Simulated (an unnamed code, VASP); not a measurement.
# Cross-check of VClO between VASP and the unnamed code, part 2 of 2

Wanted: the spread between two codes on one cell, functional and k mesh.

VASP 6.6.1 and the unnamed code.

So far. Step 2 (VASP: single point, PBEsol): The run ends at a pressure of -2.72 GPa, with forces up to 0.37 eV/Å.

In doubt: warnings of the run leave room for a lower electronic state (step 3), so energies may not be the lowest and differences between runs may mislead.

## Step 3: unnamed code: single point, PBEsol

Level of this step: the unnamed code beside VASP: Kohn-Sham DFT, plane waves, PBEsol (unnamed code).

The unnamed code runs on its default PAW (the set named soft_2) files.

The same cell, functional, mesh and smearing now go to the unnamed code, which takes its cutoff from its data sets.

input.yaml

```yaml
crystal:
  lattice:
    - [3.3, 0.0, 0.0]
    - [0.0, 3.78, 0.0]
    - [0.0, 0.0, 7.91]
  atoms:
    - { symbol: V, position: [0.5, 0.0, 0.8852], spin: 2.0 }
    - { symbol: V, position: [0.0, 0.5, 0.1148], spin: -2.0 }
    - { symbol: Cl, position: [0.0, 0.0, 0.6721] }
    - { symbol: Cl, position: [0.5, 0.5, 0.3279] }
    - { symbol: O, position: [0.0, 0.0, 0.0458] }
    - { symbol: O, position: [0.5, 0.5, 0.9542] }
hamiltonian:
  xc: pbesol
  pseudopotentials: { kind: paw }
magnetization:
  spin_polarized: true
kpoints:
  mp_grid: { grid: [6, 6, 4] }
scf:
  occupations: { method: gaussian, width: 0.05 }
  n_extra_bands: 9
output:
  forces: true
  stress: true
  eigenvalues: true
```

Launch:

```console
$ dft run input.yaml --threads 4 --pin off --max-ram 9216MiB --backend cpu --events-out ev --progress --plain --runs-dir out
```

Numbers of over 12 decimals in the logs are rounded to 6 here.

The log of the run:

```text
scf.n_extra_bands = 9 over 26 filled bands (N_el = 52.0): the run solves 35 bands
Engine: dft, aarch64-unknown-linux-gnu
Pseudopotentials: kind: paw
Pseudopotential: V, paw, valence charge 13, recommended cutoff 420 eV (normal), V.paw
Pseudopotential: Cl, paw, valence charge 7, recommended cutoff 420 eV (normal), Cl.paw
Pseudopotential: O, paw, valence charge 6, recommended cutoff 420 eV (normal), O.paw
Functional definition: PBEsol
  exchange = pbesol_x
  correlation = pbesol_c
Crystal: 6 atoms, lattice volume = 98.669 Å³
Basis set: ecut = 420 eV, 1957 PW (Γ), exchange–correlation on 48×54×108 points (8 copies of the dense FFT grid, shifted against one another)
Bands: 35, of which v1, the nominal top of the filled ones, is band 26 counted from 1 (25 counted from 0)
Symmetry: 4 space group operations
Space group: Pmm2 (ITA 25), of the structure as read, at distance tolerance 4.6e-5 Å
Magnetic group: BNS 59.408 (UNI 506), of the structure as read, at distance tolerance 4.6e-5 Å
k-points: 48 of 144 (time reversal used)
Non-local potential: V, projectors of the file, l = 0: 3, l = 1: 2, l = 2: 3, l = 3: 1
Non-local potential: Cl, projectors of the file, l = 0: 2, l = 1: 2, l = 2: 2
Non-local potential: O, projectors of the file, l = 0: 2, l = 1: 2, l = 2: 1
PAW form: soft (Blöchl's): semilocal exchange-correlation on the pseudo side does not see the compensation charge
PAW frozen core: V, regenerated for the run's functional, and the local potential with it (the file was generated under x = pbe(κ = 0.804, μ = 0.219515), c = pbe(β = 0.066725))
PAW frozen core: Cl, regenerated for the run's functional, and the local potential with it (the file was generated under x = pbe(κ = 0.804, μ = 0.219515), c = pbe(β = 0.066725))
PAW frozen core: O, regenerated for the run's functional, and the local potential with it (the file was generated under x = pbe(κ = 0.804, μ = 0.219515), c = pbe(β = 0.066725))
PAW one-centre angular grid: V, 590 points (default); XC on 64 Gauss nodes
PAW one-centre angular grid: Cl, 110 points (default); XC on 64 Gauss nodes
PAW one-centre angular grid: O, 110 points (default); XC on 64 Gauss nodes
Initial density: superposition of atomic densities (chi_scale 0.1, normalization cell, long waves kept (reshape's long-wave potential 0.52 eV rms))
Starting moments: Σ|m| = 4 μB on 2 of 6 sites
Starting magnetic order: antiferromagnet; an inversion exchanges its spin sublattices: spin-degenerate at every k-point
Initial wavefunctions: pseudopotential atomic-orbital guess
Functional: x = pbesol(κ = 0.804, μ = 0.123457), c = pbesol(β = 0.046)
SCF iter   1: F=—  HF=-9022.171773 eV  |F-HF|=—  |Δ(HF+E_count)|=         —  Δρ=6.53e-2 (↑6.53e-2 ↓6.53e-2)  dr2=4.33e1  dr2_m=7.53e-1  M=-0.000 μB ∫|m|=5.158 μB  β_m=0.30  ethr=3.10e-3  ⟨swp⟩=6.5  Hψ=14206  notcnv=0  defer=2
Mixer restart at iter 1: flushing history
preconditioner: auto → Resta (q_TF=auto, 2.452 Å⁻¹)  ε∞=6.7  [insulator: Δε(μ)=0.123 eV  Ē_g=9.379 eV  σ=0.050 eV  W_gap=0.91  n_scr=22 (ndim 8)  ℏωp=22.4 eV  f_vac=0.067  D(μ)=0.16/eV (n_scr^D=0)  ε∞_Penn≈6.7]
spin=Collinear: Resta preconditioning applied to the charge; magnetization (m = ρ↑ − ρ↓) channel mixes plain (no charge-response kernel on spin).
SCF iter   2: F=—  HF=-9020.565425 eV  |F-HF|=—  |Δ(HF+E_count)|=    1.61e0  Δρ=2.43e-2 (↑2.43e-2 ↓2.43e-2)  dr2=6.33e0  dr2_m=1.48e-1  M=-0.000 μB ∫|m|=4.298 μB  β_m=0.37  ethr=3.10e-3  ⟨swp⟩=3.1  Hψ=7819  notcnv=0  defer=96
SCF iter   3: F=—  HF=-9019.846815 eV  |F-HF|=—  |Δ(HF+E_count)|=   7.19e-1  Δρ=1.29e-2 (↑1.29e-2 ↓1.29e-2)  dr2=1.36e0  dr2_m=4.83e-2  M=0.000 μB ∫|m|=4.124 μB  β_m=0.55  ethr=3.10e-3  ⟨swp⟩=2.0  Hψ=5284  notcnv=0  defer=96
SCF iter   4: F=—  HF=-9019.459509 eV  |F-HF|=—  |Δ(HF+E_count)|=   3.87e-1  Δρ=4.96e-3 (↑4.96e-3 ↓4.92e-3)  dr2=8.83e-2  dr2_m=3.61e-3  M=-0.001 μB ∫|m|=4.049 μB  β_m=0.78  ethr=2.61e-3  ⟨swp⟩=2.0  Hψ=5559  notcnv=0  defer=96
SCF iter   5: F=—  HF=-9019.485099 eV  |F-HF|=—  |Δ(HF+E_count)|=   2.56e-2  Δρ=1.77e-3 (↑1.77e-3 ↓1.66e-3)  dr2=1.10e-2  dr2_m=1.90e-4  M=0.005 μB ∫|m|=4.055 μB  β_m=0.75  ethr=1.70e-4  ⟨swp⟩=2.4  Hψ=6173  notcnv=0  defer=96
SCF iter   6: F=—  HF=-9019.485616 eV  |F-HF|=—  |Δ(HF+E_count)|=   5.17e-4  Δρ=8.67e-4 (↑8.67e-4 ↓7.72e-4)  dr2=2.98e-3  dr2_m=3.12e-5  M=-0.004 μB ∫|m|=4.052 μB  β_m=0.73  ethr=2.11e-5  ⟨swp⟩=2.0  Hψ=6058  notcnv=0  defer=96
SCF iter   7: F=—  HF=-9019.486741 eV  |F-HF|=—  |Δ(HF+E_count)|=   1.13e-3  Δρ=4.82e-4 (↑4.82e-4 ↓2.88e-4)  dr2=5.88e-4  dr2_m=2.91e-5  M=0.003 μB ∫|m|=4.054 μB  β_m=0.75  ethr=5.72e-6  ⟨swp⟩=2.0  Hψ=5385  notcnv=0  defer=96
SCF iter   8: F=—  HF=-9019.487133 eV  |F-HF|=—  |Δ(HF+E_count)|=   3.91e-4  Δρ=3.11e-4 (↑1.32e-4 ↓3.11e-4)  dr2=2.20e-4  dr2_m=1.67e-5  M=-0.003 μB ∫|m|=4.053 μB  β_m=0.70  ethr=1.13e-6  ⟨swp⟩=2.1  Hψ=4497  notcnv=0  defer=96
SCF iter   9: F=—  HF=-9019.487196 eV  |F-HF|=—  |Δ(HF+E_count)|=   6.33e-5  Δρ=1.51e-4 (↑1.51e-4 ↓9.11e-5)  dr2=6.03e-5  dr2_m=5.24e-6  M=0.002 μB ∫|m|=4.053 μB  β_m=0.66  ethr=4.23e-7  ⟨swp⟩=2.4  Hψ=4956  notcnv=0  defer=96
SCF iter  10: F=—  HF=-9019.487216 eV  |F-HF|=—  |Δ(HF+E_count)|=   2.02e-5  Δρ=3.65e-5 (↑3.65e-5 ↓3.51e-5)  dr2=3.06e-6  dr2_m=3.97e-7  M=0.000 μB ∫|m|=4.053 μB  β_m=0.83  ethr=1.16e-7  ⟨swp⟩=2.0  Hψ=4395  notcnv=0  defer=96
SCF iter  11: F=—  HF=-9019.487219 eV  |F-HF|=—  |Δ(HF+E_count)|=   2.69e-6  Δρ=1.72e-5 (↑1.45e-5 ↓1.72e-5)  dr2=4.78e-7  dr2_m=9.03e-8  M=-0.000 μB ∫|m|=4.053 μB  β_m=0.92  ethr=5.89e-9  ⟨swp⟩=2.0  Hψ=5376  notcnv=0  defer=96
SCF iter  12: F=—  HF=-9019.487220 eV  |F-HF|=—  |Δ(HF+E_count)|=   4.33e-7  Δρ=8.86e-6 (↑8.86e-6 ↓7.40e-6)  dr2=1.80e-7  dr2_m=8.06e-9  M=-0.000 μB ∫|m|=4.053 μB  β_m=0.86  ethr=9.20e-10  ⟨swp⟩=2.0  Hψ=5732  notcnv=0  defer=96
SCF iter  13: F=—  HF=-9019.487220 eV  |F-HF|=—  |Δ(HF+E_count)|=   3.07e-9  Δρ=8.78e-6 (↑7.22e-6 ↓8.78e-6)  dr2=2.03e-7  dr2_m=1.54e-8  M=-0.000 μB ∫|m|=4.053 μB  β_m=0.74  ethr=3.47e-10  ⟨swp⟩=2.0  Hψ=5063  notcnv=0  defer=96
SCF iter  14: F=-9019.487219 eV  HF=-9019.487220 eV  |F-HF|=5.60e-8  |Δ(HF+E_count)|=   1.48e-8  Δρ=4.35e-6 (↑4.35e-6 ↓4.04e-6)  dr2=6.34e-8  dr2_m=7.37e-9  M=0.000 μB ∫|m|=4.053 μB  ethr=1.92e-10  ⟨swp⟩=10.4  Hψ=13317  notcnv=0
SCF 1 converged in 14 iterations: F = -9019.487219 eV  dr2 = 6.34e-8
  greatest PAW one-centre occupation: 1.000 electrons in one spin orbital (limit 2), on the V atom at site 0 (counted from 0), in its partial waves of l = 0
WARN: an SCF from ferromagnetic starting moments (-2.00, -2.00, 0.00, 0.00, 0.00, 0.00 Bohr magnetons, atom by atom) was not made, by what the run has read of turns of its moments that order reads lower: the deck asks for what bars it, or types moments that do (magnetization.spin_polarized, in the input reference, names some of the keys), or the run goes by scf.lower_state_search: light, the default, which as a rule tries one only behind a close that has lost an order of both signs, or on which an open d or half-filled 4f shell of a PAW file has lost a moment that was set nearer to Hund's than to what is left; [rest of the remark cut]
SCF converged after 14 iterations
Magnetization: 0.0001 μB (26.0001 up, 25.9999 down)
Absolute magnetization: 4.0557 μB (∫|ρ↑−ρ↓|, with the PAW one-centre terms)
Spin contamination: 1.8826 ħ² per cell (⟨S²⟩ above its minimum at these occupations)
Per-site moments (μB) at R_I (Å): [(1.452151, 0.811482), (-1.452063, 0.811482), (-0.00950738, 0.972995), (0.0095122, 0.972995), (0.039556, 0.811482), (-0.039547, 0.811482)]
Free energy (F): -9019.487219 eV
Harris-Foulkes:  -9019.487220 eV  (|F-HF|=5.60e-8)
Internal energy: -9019.477473 eV  (E = F + TS)
E sigma→0 (E₀):  -9019.482346 eV
Entropy (-TS):   -0.009746 eV (-1.624 meV/atom)
Fermi energy:    7.502839 eV
--- Per-component energies (eV) ---
  E_band       = -590.021392
  E_kinetic    = 1338.357783
  E_local      = -6491.015949  (includes V_loc(G=0)·N_el)
  E_nonlocal   = 69.197632
  E_hartree    = 2854.621481
  E_xc         = -613.345340
  E_vxc        = -755.125154  (∫ρ·V_xc dr)
  E_paw        = -3761.957198  (= ΣΔE_a)
  E_vpaw       = -460.685140  (= ΣTr[D̂ρ^β])
  E_aug_tail   = 0.005667  (compensation charges beyond the density's cutoff)
  E_ewald      = -2415.868349
  E_core_change = 0.526798  (= ΣΔE_core)
  E_smearing   = -0.009746  (= −TS)
  E_closure    = -0.000000  (closes the sum)
  Σ components = -9019.487219   (vs F -9019.487219, Δ=0.00e0)
--- Forces (eV/Å), atoms counted from 1 ---
  atom   1  V      0.00000000     0.00000000     0.08207994
  atom   2  V      0.00000000     0.00000000    -0.08247102
  atom   3  Cl     0.00000000     0.00000000     0.38051326
  atom   4  Cl     0.00000000     0.00000000    -0.38054451
  atom   5  O      0.00000000     0.00000000     0.23314471
  atom   6  O      0.00000000     0.00000000    -0.23290917
  max |Σ_I F_I| component: 1.87e-4 eV/Å
--- Stress (GPa, compression-positive) ---
       -1.538747       0.000000       0.000000
        0.000000      -4.584429       0.000000
        0.000000       0.000000      -2.589674
  P = ⅓ Tr σ = -2.9043 GPa (-29.043 kbar)
--- Band table (eV; the first three rows and the last of 96) ---
  k-point 0 ↑: bands = [... 22 lower, 4.2707, 4.6381, 6.6979, 6.8342, 8.3412, 8.7288, 8.8647, 9.4634, ... 5 higher]
  k-point 1 ↑: bands = [... 22 lower, 4.2012, 4.5886, 6.6980, 6.8424, 8.3322, 8.7374, 8.8647, 9.4507, ... 5 higher]
  k-point 2 ↑: bands = [... 22 lower, 4.1970, 4.5271, 6.6980, 6.8500, 8.3234, 8.7472, 8.8646, 9.4408, ... 5 higher]
  k-point 47 ↓: bands = [... 22 lower, 3.8356, 3.8684, 7.1282, 7.3009, 7.8121, 8.4782, 9.4785, 9.7032, ... 5 higher]
```

The job ended after 22 s (4 threads of Arm Neoverse N1, shared host; peak memory 0.55 GiB; 86 s of CPU time).

The run ends at a pressure of -2.90 GPa, with forces up to 0.38 eV/Å.

## Step 4: Side by side

Known differences besides the PAW data sets themselves: the cutoff is 420 eV in the unnamed code and 520 eV in VASP; the unnamed code makes its cores anew for this functional, VASP keeps those of its PBE data sets; VASP leaves aspherical gradient terms in its spheres out (LASPH is not set), the unnamed code keeps them; site moments are counted in spheres of each program's own size. Total energies have different zeros and are not compared.

The two programs side by side:

```
         quantity  unnamed  VASP  difference
   pressure (GPa)   -2.90  -2.72       -0.19
moment on V1 (μB)    1.45   1.81       -0.36
moment on V2 (μB)   -1.45  -1.81       +0.36
```

Forces (eV/Å; atoms numbered as in POSCAR):

| atom | unnamed code x, y, z | VASP x, y, z |
| --- | --- | --- |
| V1 | 0.000, 0.000, 0.082 | 0.000, 0.000, 0.045 |
| V2 | 0.000, 0.000, -0.082 | 0.000, 0.000, -0.045 |
| Cl3 | 0.000, 0.000, 0.381 | 0.000, 0.000, 0.365 |
| Cl4 | 0.000, 0.000, -0.381 | 0.000, 0.000, -0.365 |
| O5 | 0.000, 0.000, 0.233 | 0.000, 0.000, 0.271 |
| O6 | 0.000, 0.000, -0.233 | 0.000, 0.000, -0.271 |

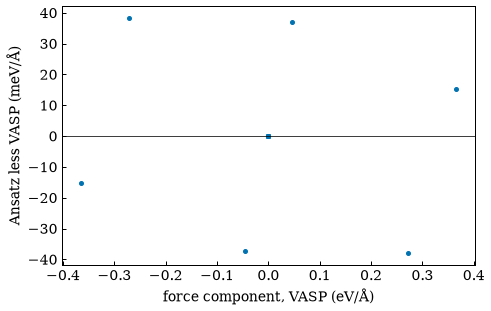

Difference of the force components against their size.

The forces differ by 18 meV/Å r.m.s., which is 12.1 % of the r.m.s. force of 0.15 eV/Å (both taken over all components). The unnamed code's pressure holds a Pulay correction of 0.29 GPa; VASP's holds none.

## Step 5: Further runs

The difference is large enough to ask for its cause, so further runs change the set-up of one program at a time, as the table lists.

```
                                                           run  r.m.s. force difference (meV/Å)
                                                      as above                               18
cores kept as stored, as VASP does, whose cores stay as stored                               17
                      unnamed's larger PAW set (cutoff 930 eV)                               19
                   norm-conserving potentials (cutoff 1143 eV)                               20
```

Wall times of the further runs, in the table's order: the unnamed code 28 s, the unnamed code 72 s and the unnamed code 85 s, on 4 threads of Arm Neoverse N1, shared host.

## Step 6: Summary of results

- r.m.s. force difference (single point, PBEsol): 18 meV/Å

**Reading.** The r.m.s. force difference is 18 meV/Å (single point, PBEsol), beyond the 12 meV/Å picked in this series as the mark of a large difference. For single point, PBEsol: no further run halves the r.m.s. force difference; only the unnamed code's side was varied, and the unnamed code's runs with other potentials lie closer to each other than to VASP, which for this quantity points to VASP's side; this was not tested here. 1 further run on this material is not shown. How closely two codes agree says nothing of how well the functional describes the real material.

[Lines on the potential files, build, host, timing and source positions are cut from VASP's logs without a mark.]

[Logs are printed without paths, hosts, clocks, repeated set-up lines and the standing remarks that a program may print on its own settings, such as how far it seeks lower states.]

[Hosts, paths, dates, database ids (printed as entryN), source tags and the programs' standing remarks are cut or masked in the printed files.]
